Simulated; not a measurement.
SnO₂

```cif
data_structure
_symmetry_space_group_name_H-M 'P 1'
_symmetry_Int_Tables_number 1
_cell_length_a 10.7466
_cell_length_b 10.7466
_cell_length_c 3.2325
_cell_angle_alpha 90.000
_cell_angle_beta 90.000
_cell_angle_gamma 90.000
_cell_volume 373.32
loop_
_atom_site_label
_atom_site_type_symbol
_atom_site_fract_x
_atom_site_fract_y
_atom_site_fract_z
_atom_site_occupancy
Sn1 Sn 0.83107 0.35108 0.00000 1
Sn2 Sn 0.33107 0.85108 0.50000 1
Sn3 Sn 0.14892 0.33107 0.50000 1
Sn4 Sn 0.64892 0.83107 0.00000 1
Sn5 Sn 0.35108 0.16893 0.00000 1
Sn6 Sn 0.85108 0.66893 0.50000 1
Sn7 Sn 0.16893 0.64892 0.00000 1
Sn8 Sn 0.66893 0.14892 0.50000 1
O1 O 0.15493 0.20560 0.00000 1
O2 O 0.65493 0.70560 0.50000 1
O3 O 0.20560 0.84507 0.00000 1
O4 O 0.70560 0.34507 0.50000 1
O5 O 0.34507 0.29440 0.50000 1
O6 O 0.84507 0.79440 0.00000 1
O7 O 0.79440 0.15493 0.00000 1
O8 O 0.29440 0.65493 0.50000 1
O9 O 0.54296 0.16104 0.00000 1
O10 O 0.04296 0.66104 0.50000 1
O11 O 0.33896 0.04296 0.50000 1
O12 O 0.83896 0.54296 0.00000 1
O13 O 0.16104 0.45704 0.00000 1
O14 O 0.66104 0.95704 0.50000 1
O15 O 0.45704 0.83896 0.00000 1
O16 O 0.95704 0.33896 0.50000 1
```

Space group I4/m; a structure from a database of computed crystals, not necessarily the ambient phase.

Method: Kohn-Sham DFT of a periodic cell, PBE, built-in PAW.

The density is the valence pseudo-density of a PAW calculation; it isn't the true density close to the nuclei.

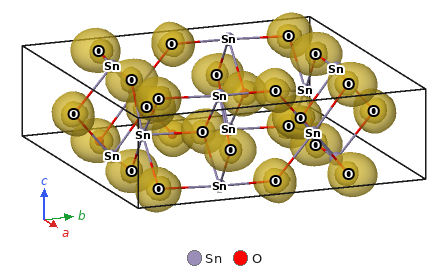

Figure 1. Isosurface of the ELF at 0.75 (yellow), seen slightly off an axis. Core shells and regions of very low density are left out. Sticks mark near contacts.

### What do the ELF domains correspond to?

At this value the surface marks out 16 regions wrapped around O (the valence shell of each), counted in one cell of 24 atoms. Regions shared between cells count once. Profiles from the grid: Sn–O (2.06 Å): the ELF peaks at about 0.80 in the valence shell of O, 0.6 Å from its nucleus, and is about 0.25 at the midpoint; no localised pair shows between them. Sn–O (2.11 Å): the ELF peaks at about 0.80 in the valence shell of O, 0.6 Å from its nucleus, and is about 0.25 at the midpoint (no localised pair shows between them).

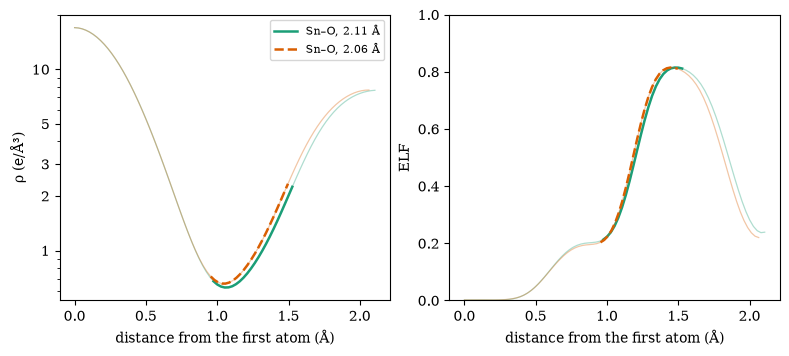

Figure 2. Valence electron density and ELF along straight lines between neighbouring atoms. Thin, pale parts lie inside the atomic spheres.

### What can be read from the curves?

Sn–O (2.11 Å): ρ at the midpoint is about 0.62 e/Å³; the ELF peaks at about 0.80 in the valence shell of O, 0.6 Å from its nucleus, and is about 0.25 at the midpoint: no localised pair shows between them.
Sn–O (2.06 Å): the density is about 0.66 e/Å³ at the midpoint; the ELF peaks at about 0.80 in the valence shell of O, 0.6 Å from its nucleus, and is about 0.25 at the midpoint (no shared electron pair shows on this line).

### Does the calculation make it a metal, or give it a gap?

It is gapped, with a Kohn–Sham gap of 1.8 eV on the k-point mesh (the band edges may lie off the mesh, which would make the gap smaller).

A run of the PBE single point behind this (12 atoms in its input) took 28 s (wall time) on 4 threads of Arm Neoverse V1, with a peak memory of 1.2 GiB. Launch command: `dft run input.yaml --threads 4 --pin off --max-ram 11264MiB --backend cpu --events-out ev --progress --plain --runs-dir out`. The host was shared, so the time is rough. The program was a development build.
